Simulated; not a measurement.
# Single-point calculation of W3N4

The run: single-point calculation of W3N4 (7 atoms in the cell). Method and program: DFT PBE, scalar-relativistic, plane waves, PAW, no spin polarisation.

The structure derives from an entry of the Crystallography Open Database. Figures and captions count atoms from 1; the log counts them from 0 in places.

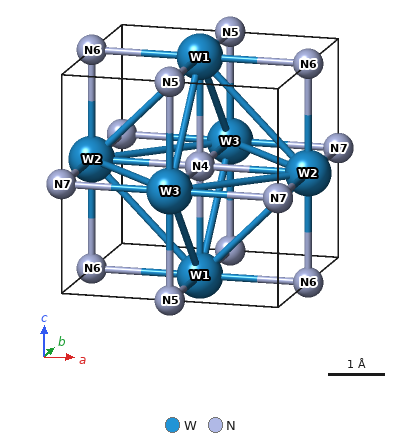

**Figure 1.** The structure (ball-and-stick view of the cell of the calculation, seen slightly off an axis; atoms are numbered from 1 in the order of the input). Near neighbours in the crystal (not all of them lie inside the picture): W has 6 N at 2.02 Å and 8 W at 2.86 Å; N has 6 W at 2.02 Å; N has 4 W at 2.02 Å.

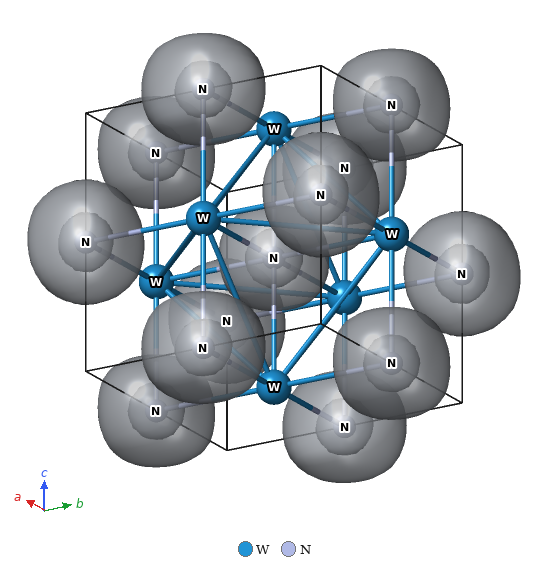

**Figure 2.** Isosurface of the electron localisation function at 0.65 (grey), seen at an oblique angle. Core shells and regions of very low density are left out. Sticks mark near contacts. The outline is the cell set on symmetry axes. Values along the shortest contacts: W–N (2.02 Å): the ELF peaks at about 0.80 in the valence shell of N, 0.6 Å from its nucleus, and drops to about 0.20 between the two atoms; no shared pair; the contact is polar. W–W (2.86 Å): the ELF is about 0.25 at the midpoint; no localised pair between them. Core electrons are frozen (PAW), so the fields are smoothed inside the atomic spheres.

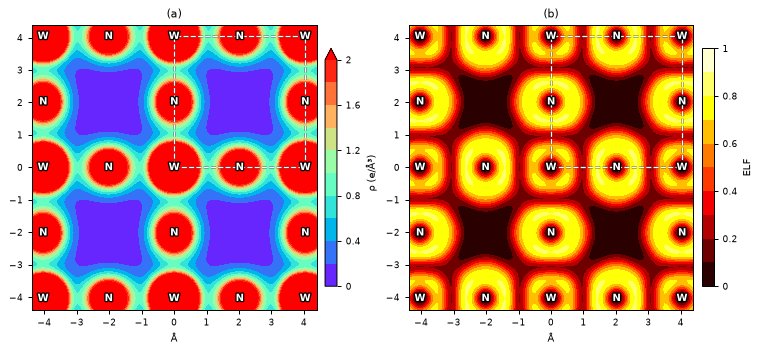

**Figure 3.** (a) valence charge density (pseudo); (b) electron localisation function on the (001) plane of the conventional cell. The plane passes through W and N nuclei. W–N (2.02 Å): ρ at the midpoint is about 0.86 e/Å³; the ELF peaks at about 0.80 in the valence shell of N, 0.6 Å from its nucleus, and drops to about 0.20 between the two atoms (no shared pair; the contact is polar). Away from the nuclei the density in this plane falls to 0.02 e/Å³ at its lowest. The strong features right at W lie inside the PAW spheres (semicore, d or f shells) and say nothing about bonding.

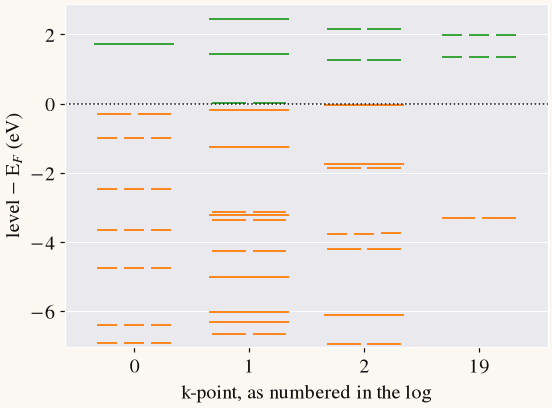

**Figure 4.** Kohn–Sham levels near the Fermi level (dotted) at the few k-points that the log prints; levels within 0.02 eV of each other stand side by side. The system is metallic on the full mesh.

These pictures come from the run below.

### Input
```yaml
crystal:
  lattice:
    - [4.0378539401, 0.0, 0.0]
    - [0.0, 4.0378539401, 0.0]
    - [0.0, 0.0, 4.0378539401]
  atoms:
    - { symbol: W, position: [0.5, 0.5, 0.0] }
    - { symbol: W, position: [0.0, 0.5, 0.5] }
    - { symbol: W, position: [0.5, 0.0, 0.5] }
    - { symbol: "N", position: [0.5, 0.5, 0.5] }
    - { symbol: "N", position: [0.5, 0.0, 0.0] }
    - { symbol: "N", position: [0.0, 0.5, 0.0] }
    - { symbol: "N", position: [0.0, 0.0, 0.5] }
basis:
  ecutwfc: 500
  fft_grid_basis: typed
kpoints:
  mp_grid: { grid: [6, 6, 6] }
hamiltonian:
  xc: pbe
scf:
  occupations: { method: gaussian, width: 0.05 }
output:
  forces: true
  stress: true
  eigenvalues: true
  bader: true
  write_density: true
  volumetric_format: npy
  elf: true
```

Run as:
```bash
dft run input.yaml --threads 2 --pin off --max-ram 4096MiB --backend cpu --events-out ev --progress --plain --runs-dir out
```

### The program's output
```
Engine: dft, x86_64-unknown-linux-gnu
Pseudopotentials: kind: paw
Pseudopotential: W, paw, valence charge 14, recommended cutoff 420 eV (normal), W.paw
Pseudopotential: N, paw, valence charge 5, recommended cutoff 420 eV (normal), N.paw
Functional definition: PBE
  parameter kappa = 0.804
  parameter beta = 0.06672455060314922
  exchange = pbe_x(kappa = kappa, mu = beta*pi^2/3)
  correlation = pbe_c(beta = beta)
Crystal: 7 atoms, lattice volume = 65.834 Å³
Basis set: ecut = 500 eV, 1743 PW (Γ), exchange–correlation on 60×60×60 points (8 copies of the dense FFT grid, shifted against one another)
Bands: 38, of which v1, the nominal top of the filled ones, is band 31 counted from 1 (30 counted from 0)
Symmetry: 48 space group operations
Space group: Pm-3m (ITA 221), of the structure as read, at distance tolerance 4.0e-5 Å
k-points: 20 of 216
Non-local potential: W, projectors of the file, l = 0: 3, l = 1: 2, l = 2: 2, l = 3: 1
Non-local potential: N, projectors of the file, l = 0: 2, l = 1: 2, l = 2: 1
PAW form: soft (Blöchl's): semilocal exchange-correlation on the pseudo side does not see the compensation charge
PAW one-centre angular grid: W, 590 points (default); XC on 64 Gauss nodes
PAW one-centre angular grid: N, 110 points (default); XC on 64 Gauss nodes
Initial density: superposition of atomic densities (neutral atoms: chi_scale 0, normalization atom), corrected by the library's trained network
Initial wavefunctions: pseudopotential atomic-orbital guess
Functional: x = pbe(κ = 0.804, μ = 0.2195149727645171), c = pbe(β = 0.06672455060314922)
SCF iter   1: F=—  HF=-32689.218849 eV  |F-HF|=—  |Δ(HF+E_count)|=         —  Δρ=1.10e-2  dr2=5.11e-2  ethr=1.77e-3  ⟨swp⟩=7.3  Hψ=3328  notcnv=0
preconditioner: auto → LDOS  [metal: Δε(μ)=0.017 eV  Ē_g=10.182 eV  σ=0.050 eV  W_gap=0.18  n_scr=26 (ndim 8)  ℏωp=28.2 eV  f_vac=0.014  D(μ)=7.06/eV (n_scr^D=92)  β→1.0]
SCF iter   2: F=—  HF=-32689.210177 eV  |F-HF|=—  |Δ(HF+E_count)|=   8.67e-3  Δρ=5.15e-3  dr2=9.15e-3  ethr=8.25e-5  ⟨swp⟩=3.0  Hψ=1675  notcnv=0  defer=23
SCF iter   3: F=—  HF=-32689.207503 eV  |F-HF|=—  |Δ(HF+E_count)|=   2.67e-3  Δρ=1.21e-3  dr2=1.05e-3  ethr=1.48e-5  ⟨swp⟩=2.2  Hψ=1403  notcnv=0  defer=23
SCF iter   4: F=—  HF=-32689.207359 eV  |F-HF|=—  |Δ(HF+E_count)|=   1.44e-4  Δρ=4.89e-4  dr2=1.80e-4  ethr=1.70e-6  ⟨swp⟩=2.1  Hψ=992  notcnv=0  defer=23
SCF iter   5: F=—  HF=-32689.207320 eV  |F-HF|=—  |Δ(HF+E_count)|=   3.94e-5  Δρ=1.26e-4  dr2=1.15e-5  ethr=2.91e-7  ⟨swp⟩=2.0  Hψ=1057  notcnv=0  defer=23
SCF iter   6: F=—  HF=-32689.208090 eV  |F-HF|=—  |Δ(HF+E_count)|=   7.70e-4  Δρ=3.34e-5  dr2=7.08e-7  ethr=1.85e-8  ⟨swp⟩=2.7  Hψ=1454  notcnv=0  defer=23
SCF iter   7: F=-32689.208090 eV  HF=-32689.208090 eV  |F-HF|=1.16e-10  |Δ(HF+E_count)|=   2.13e-8  Δρ=4.75e-6  dr2=1.02e-8  ethr=1.61e-10  ⟨swp⟩=10.8  Hψ=3538  notcnv=0
SCF 1 converged in 7 iterations: F = -32689.208090 eV  dr2 = 1.02e-8
  greatest PAW one-centre occupation: 0.999 electrons in one spin orbital (limit 2), on the W atom at site 1 (counted from 0), in its partial waves of l = 0
SCF converged after 7 iterations
Free energy (F): -32689.208090 eV
Harris-Foulkes:  -32689.208090 eV  (|F-HF|=1.16e-10)
Internal energy: -32689.198920 eV  (E = F + TS)
E sigma→0 (E₀):  -32689.203505 eV
Entropy (-TS):   -0.009170 eV (-1.310 meV/atom)
Fermi energy:    22.011551 eV
--- Per-component energies (eV) ---
  E_band       = -129.433160
  E_kinetic    = 1918.374594
  E_local      = -2680.417905  (includes V_loc(G=0)·N_el)
  E_nonlocal   = 185.562738
  E_hartree    = 969.757774
  E_xc         = -1052.633881
  E_vxc        = -1037.270212  (∫ρ·V_xc dr)
  E_paw        = -26199.967539  (= ΣΔE_a)
  E_vpaw       = -455.201245  (= ΣTr[D̂ρ^β])
  E_aug_tail   = -0.000059  (compensation charges beyond the density's cutoff)
  E_ewald      = -5829.874642
  E_smearing   = -0.009170  (= −TS)
  E_closure    = 0.000000  (closes the sum)
  Σ components = -32689.208090   (vs F -32689.208090, Δ=0.00e0)
--- Forces (eV/Å), atoms counted from 1 ---
  atom   1  W      0.00000000    -0.00000000     0.00000000
  atom   2  W      0.00000000     0.00000000     0.00000000
  atom   3  W      0.00000000    -0.00000000     0.00000000
  atom   4  N      0.00000000    -0.00000000     0.00000000
  atom   5  N      0.00000000    -0.00000000     0.00000000
  atom   6  N      0.00000000    -0.00000000    -0.00000000
  atom   7  N      0.00000000    -0.00000000    -0.00000000
  max |Σ_I F_I| component: 6.26e-29 eV/Å
--- Stress (GPa, compression-positive) ---
       60.069987      -0.000000       0.000000
        0.000000      60.069987       0.000000
        0.000000       0.000000      60.069987
  P = ⅓ Tr σ = 60.0700 GPa (600.700 kbar)
--- Band table (eV; the first three rows and the last of 20) ---
  k-point 0: bands = ["-53.6915", "-53.5708", "-53.5708", "-18.6379", "-18.6379", "-18.6379", "-17.9077", "-17.9077", "-17.9077", "-17.7227", "-17.7227", "-17.7227", "1.2224", "3.6505", "4.8602", "4.8602", "15.0986", "15.0986", "15.0986", "15.6152", "15.6152", "15.6152", "17.2693", "17.2693", "17.2693", "18.3611", "18.3611", "18.3611", "19.5350", "19.5350", "19.5350", "21.0132", "21.0132", "21.0132", "21.7227", "21.7227", "23.7372", "25.2765"]
  k-point 1: bands = ["-53.6844", "-53.5779", "-53.5708", "-18.6091", "-18.6091", "-18.5949", "-17.9185", "-17.9185", "-17.9156", "-17.7914", "-17.7433", "-17.7433", "1.4833", "3.8580", "4.8902", "5.1218", "14.2263", "14.8509", "14.8509", "15.3689", "15.3689", "15.7079", "15.9976", "17.0011", "17.7463", "17.7463", "18.6526", "18.6526", "18.8056", "18.8794", "18.8794", "20.7604", "21.8356", "22.0182", "22.0182", "23.4371", "24.4476", "25.0063"]
  k-point 2: bands = ["-53.6661", "-53.5963", "-53.5707", "-18.5431", "-18.5431", "-18.4772", "-17.9603", "-17.9541", "-17.9541", "-17.9314", "-17.7787", "-17.7787", "2.0735", "4.2793", "5.0046", "5.7306", "12.5920", "14.0862", "14.4906", "14.4906", "14.9560", "15.0675", "15.0675", "15.9155", "17.8095", "17.8095", "18.2586", "18.2586", "18.2606", "20.1539", "20.1539", "20.2560", "21.9830", "23.2776", "23.2776", "24.1643", "24.1643", "24.9509"]
  k-point 19: bands = ["-53.6107", "-53.6107", "-53.6107", "-19.2370", "-18.4255", "-18.4255", "-18.4255", "-17.8887", "-17.8887", "-17.5672", "-17.5672", "-17.5672", "4.9277", "7.0268", "7.0268", "7.0268", "10.0329", "10.0329", "10.0329", "12.1808", "13.2305", "13.2305", "13.2305", "13.4502", "13.4502", "13.4502", "18.7198", "18.7198", "23.3697", "23.3697", "23.3697", "23.9937", "23.9937", "23.9937", "25.0397", "25.0397", "25.2176", "27.9025"]
--- Bader charges: 7 sites ---
  site symbol  charge [e]  shift [e]
     0      W      2.0100     0.0013
     1      W      2.0100     0.0013
     2      W      2.0100     0.0013
     3      N     -1.7407     0.0011
     4      N     -1.4297     0.0009
     5      N     -1.4297     0.0009
     6      N     -1.4297     0.0009
  estimated error of the sums over rays = 6.2e-4 e
```

### Key numbers

```json
{"quantity": "outcome", "value": "converged"}
{"quantity": "space group (tolerance 0.01 Å)", "value": "Pm-3m (221)"}
{"quantity": "electrons treated", "value": "62"}
{"quantity": "free energy", "value": "−32689.2081 eV"}
{"quantity": "Fermi energy", "value": "22.012 eV"}
{"quantity": "gap on the k-point mesh", "value": "none (metallic)"}
{"quantity": "pressure", "value": "60.07 GPa"}
{"quantity": "largest force (length of the vector)", "value": "under 0.001 eV/Å"}
{"quantity": "hardware", "value": "2 threads of AMD EPYC (Zen 3), 32 GiB of memory available, shared host"}
{"quantity": "wall time", "value": "51 s (CPU time 1.7 min)"}
{"quantity": "peak memory", "value": "0.41 GiB"}
```

### Remarks

Spin–orbit coupling is left out, which matters for W. The cell is under a pressure of 60 GPa at this level, so it is not at its equilibrium volume.
